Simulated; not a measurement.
**Single-point calculation, with input and output: ZnO**

System: ZnO (4 atoms in the cell).
Method: DFT, PBE, plane waves, PAW, no spin polarisation.

The structure derives from a Materials Project entry. Figures and captions count atoms from 1; the log counts them from 0 in places.

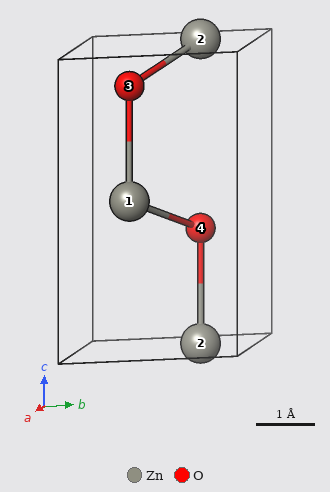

The structure (ball-and-stick view of the cell of the calculation, seen slightly off an axis; atoms are numbered from 1 in the order of the input).

### Input
```yaml
crystal:
  lattice:
    - [3.3064633704, 0.0, 0.0]
    - [-1.6532316852, 2.8634812755, 0.0]
    - [0.0, 0.0, 5.3379627954]
  atoms:
    - { symbol: Zn, position: [0.6666666667, 0.3333333333, 0.500613449] }
    - { symbol: Zn, position: [0.3333333333, 0.6666666667, 0.000613449] }
    - { symbol: O, position: [0.6666666667, 0.3333333333, 0.879696551] }
    - { symbol: O, position: [0.3333333333, 0.6666666667, 0.379696551] }
basis:
  ecutwfc: 420
kpoints:
  mp_grid: { grid: [12, 12, 6] }
hamiltonian:
  xc: pbe
scf:
  occupations: { method: gaussian, width: 0.02 }
  initial_density: { chi_scale: 0.1 }
  n_extra_bands: 8
output:
  forces: true
  eigenvalues: true
  stress: true
```

Machine: 1 thread of Intel Xeon (Granite Rapids), 32 GiB of memory available, shared host.

Run as:
```bash
dft run input.yaml --threads 1 --pin off --max-ram 2560MiB --backend cpu --events-out ev --progress --plain --runs-dir out
```

### Log
```
scf.n_extra_bands = 8 over 18 filled bands (N_el = 36.0): the run solves 26 bands
Engine: dft, x86_64-unknown-linux-gnu
Pseudopotentials: kind: paw
Pseudopotential: Zn, paw, valence charge 12, recommended cutoff 420 eV (normal), Zn.paw
Pseudopotential: O, paw, valence charge 6, recommended cutoff 420 eV (normal), O.paw
Functional definition: PBE
  parameter kappa = 0.804
  parameter beta = 0.06672455060314922
  exchange = pbe_x(kappa = kappa, mu = beta*pi^2/3)
  correlation = pbe_c(beta = beta)
Crystal: 4 atoms, lattice volume = 50.540 Å³
Basis set: ecut = 420 eV, 989 PW (Γ), exchange–correlation on 48×48×72 points (8 copies of the dense FFT grid, shifted against one another)
Bands: 26, of which v1, the nominal top of the filled ones, is band 18 counted from 1 (17 counted from 0)
Symmetry: 12 space group operations
Space group: P63mc (ITA 186), of the structure as read, at distance tolerance 3.7e-5 Å
k-points: 76 of 864 (time reversal used)
Non-local potential: Zn, projectors of the file, l = 0: 2, l = 1: 2, l = 2: 3, l = 3: 1
Non-local potential: O, projectors of the file, l = 0: 2, l = 1: 2, l = 2: 1
PAW form: soft (Blöchl's): semilocal exchange-correlation on the pseudo side does not see the compensation charge
PAW one-centre angular grid: Zn, 590 points (default); XC on 64 Gauss nodes
PAW one-centre angular grid: O, 110 points (default); XC on 64 Gauss nodes
Initial density: superposition of atomic densities (chi_scale 0.1, normalization cell, long waves kept (reshape's long-wave potential 0.00 eV rms))
Initial wavefunctions: pseudopotential atomic-orbital guess
Functional: x = pbe(κ = 0.804, μ = 0.2195149727645171), c = pbe(β = 0.06672455060314922)
SCF iter   1: F=—  HF=-7774.621503 eV  |F-HF|=—  |Δ(HF+E_count)|=         —  Δρ=9.97e-2  dr2=2.67e0  ethr=3.10e-3  ⟨swp⟩=5.6  Hψ=8850  notcnv=0
preconditioner: auto → Resta (q_TF=auto, 2.578 Å⁻¹)  ε∞=4.8  [insulator: Δε(μ)=1.094 eV  Ē_g=16.109 eV  σ=0.020 eV  W_gap=1.00  n_scr=22 (ndim 8)  ℏωp=31.3 eV  f_vac=0.003  D(μ)=0.00/eV (n_scr^D=0)  ε∞_Penn≈4.8]
SCF iter   2: F=—  HF=-7773.836219 eV  |F-HF|=—  |Δ(HF+E_count)|=   7.85e-1  Δρ=2.35e-2  dr2=2.08e-1  ethr=3.10e-3  ⟨swp⟩=2.0  Hψ=4163  notcnv=0  defer=245
SCF iter   3: F=—  HF=-7773.700124 eV  |F-HF|=—  |Δ(HF+E_count)|=   1.36e-1  Δρ=1.89e-2  dr2=1.42e-1  ethr=5.78e-4  ⟨swp⟩=2.0  Hψ=4163  notcnv=0  defer=245
SCF iter   4: F=—  HF=-7773.673269 eV  |F-HF|=—  |Δ(HF+E_count)|=   2.69e-2  Δρ=5.16e-3  dr2=1.17e-2  ethr=3.94e-4  ⟨swp⟩=2.1  Hψ=3267  notcnv=0  defer=245
SCF iter   5: F=—  HF=-7773.680791 eV  |F-HF|=—  |Δ(HF+E_count)|=   7.52e-3  Δρ=1.57e-3  dr2=1.22e-3  ethr=3.24e-5  ⟨swp⟩=2.1  Hψ=4145  notcnv=0  defer=245
SCF iter   6: F=—  HF=-7773.681064 eV  |F-HF|=—  |Δ(HF+E_count)|=   2.73e-4  Δρ=3.33e-4  dr2=6.50e-5  ethr=3.38e-6  ⟨swp⟩=2.0  Hψ=3278  notcnv=0  defer=245
SCF iter   7: F=—  HF=-7773.681209 eV  |F-HF|=—  |Δ(HF+E_count)|=   1.45e-4  Δρ=7.73e-5  dr2=1.93e-6  ethr=1.80e-7  ⟨swp⟩=2.0  Hψ=3109  notcnv=0  defer=245
SCF iter   8: F=—  HF=-7773.681213 eV  |F-HF|=—  |Δ(HF+E_count)|=   4.44e-6  Δρ=1.52e-5  dr2=1.20e-7  ethr=5.37e-9  ⟨swp⟩=2.0  Hψ=3034  notcnv=0  defer=245
SCF iter   9: F=-7773.681214 eV  HF=-7773.681214 eV  |F-HF|=5.49e-10  |Δ(HF+E_count)|=   2.07e-7  Δρ=3.51e-6  dr2=5.61e-9  ethr=2.78e-10  ⟨swp⟩=9.0  Hψ=9946  notcnv=0
SCF 1 converged in 9 iterations: F = -7773.681214 eV  dr2 = 5.61e-9
  greatest PAW one-centre occupation: 0.987 electrons in one spin orbital (limit 2), on the Zn atom at site 0 (counted from 0), in its partial waves of l = 2
SCF converged after 9 iterations
Free energy (F): -7773.681214 eV
Harris-Foulkes:  -7773.681214 eV  (|F-HF|=5.49e-10)
Internal energy: -7773.681214 eV  (E = F + TS)
E sigma→0 (E₀):  -7773.681214 eV
Fermi energy:    6.709216 eV
--- Per-component energies (eV) ---
  E_band       = 40.799605
  E_kinetic    = 608.736384
  E_local      = -4093.138664  (includes V_loc(G=0)·N_el)
  E_nonlocal   = 1335.168180
  E_hartree    = 1679.302149
  E_xc         = -418.787734
  E_vxc        = -288.259867  (∫ρ·V_xc dr)
  E_paw        = -3980.800064  (= ΣΔE_a)
  E_vpaw       = -880.319073  (= ΣTr[D̂ρ^β])
  E_aug_tail   = 0.003985  (compensation charges beyond the density's cutoff)
  E_ewald      = -2904.165447
  E_smearing   = -0.000000  (= −TS)
  E_closure    = 0.000000  (closes the sum)
  Σ components = -7773.681214   (vs F -7773.681214, Δ=0.00e0)
--- Forces (eV/Å), atoms counted from 1 ---
  atom   1  Zn     0.00000000     0.00000000    -0.00000558
  atom   2  Zn     0.00000000    -0.00000000    -0.00000558
  atom   3  O      0.00000000    -0.00000000     0.00000059
  atom   4  O     -0.00000000     0.00000000     0.00000059
  max |Σ_I F_I| component: 9.99e-6 eV/Å
--- Stress (GPa, compression-positive) ---
       -3.019233       0.000000       0.000000
        0.000000      -3.019233       0.000000
        0.000000       0.000000      -3.014539
  P = ⅓ Tr σ = -3.0177 GPa (-30.177 kbar)
--- Band table (eV; the first three rows and the last of 76) ---
  k-point 0: bands = ["-11.2610", "-10.6274", "0.9139", "0.9139", "0.9502", "1.0877", "1.0877", "1.1661", "1.9185", "1.9185", "2.0995", "2.0995", "2.3633", "5.6332", "5.6332", "6.2835", "6.3556", "6.3556", "7.0624", "11.3757", "14.3486", "18.9836", "18.9836", "19.9653", "20.1386", "20.1386"]
  k-point 1: bands = ["-11.2205", "-10.6719", "0.9111", "0.9202", "0.9202", "1.0167", "1.0701", "1.0701", "1.9350", "1.9350", "2.0923", "2.0923", "2.6892", "5.6824", "5.6824", "5.7153", "6.3082", "6.3082", "7.7112", "11.1470", "14.5574", "18.9906", "18.9906", "19.0896", "19.9660", "19.9660"]
  k-point 2: bands = ["-11.1085", "-10.7919", "0.8263", "0.8310", "0.9412", "0.9412", "1.0271", "1.0271", "1.9770", "1.9770", "2.0685", "2.0685", "3.3684", "4.9327", "5.8167", "5.8167", "6.1780", "6.1780", "8.6867", "10.5323", "15.1703", "17.5533", "19.0579", "19.0579", "19.5972", "19.5972"]
  k-point 75: bands = ["-10.5032", "-10.5032", "0.9634", "0.9634", "1.1418", "1.1418", "1.6160", "1.6160", "1.9286", "1.9286", "2.3770", "2.3770", "2.7727", "2.7727", "3.8521", "3.8521", "5.2181", "5.2181", "14.0165", "14.0165", "14.2768", "14.2768", "14.9120", "14.9120", "21.7390", "21.7390"]
```

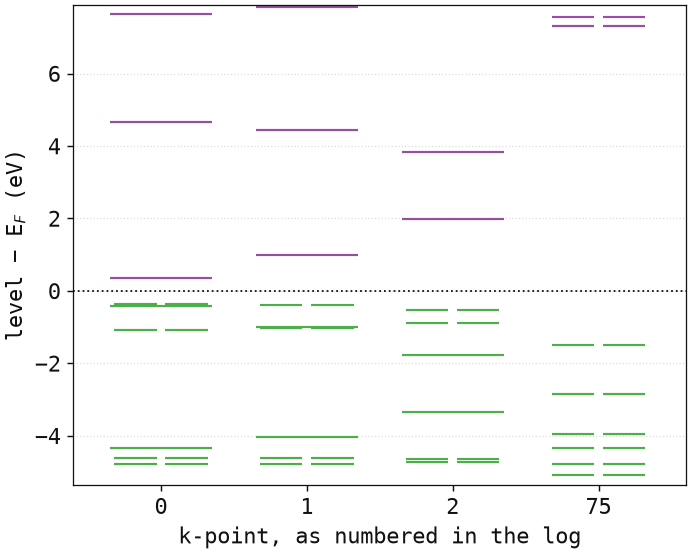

Kohn–Sham levels near the Fermi level (dotted) at the few k-points that the log prints; levels within 0.02 eV of each other stand side by side. Among these points the highest filled and lowest empty levels are 0.71 eV apart, which is the gap on the mesh.

### Key numbers

| quantity | value |
| --- | --- |
| outcome | converged |
| space group (tolerance 0.01 Å) | P6₃mc (186) |
| electrons treated | 36 |
| free energy | −7773.6812 eV |
| Fermi energy | 6.709 eV |
| gap on the k-point mesh | 0.71 eV |
| pressure | −3.02 GPa |
| largest force (length of the vector) | under 0.001 eV/Å |
| wall time | 5.1 s |
| peak memory | 0.42 GiB |

### Remarks

Settings chosen away from the usual ones: scf.initial_density.chi_scale set to 0.1; scf.n_extra_bands set to 8.
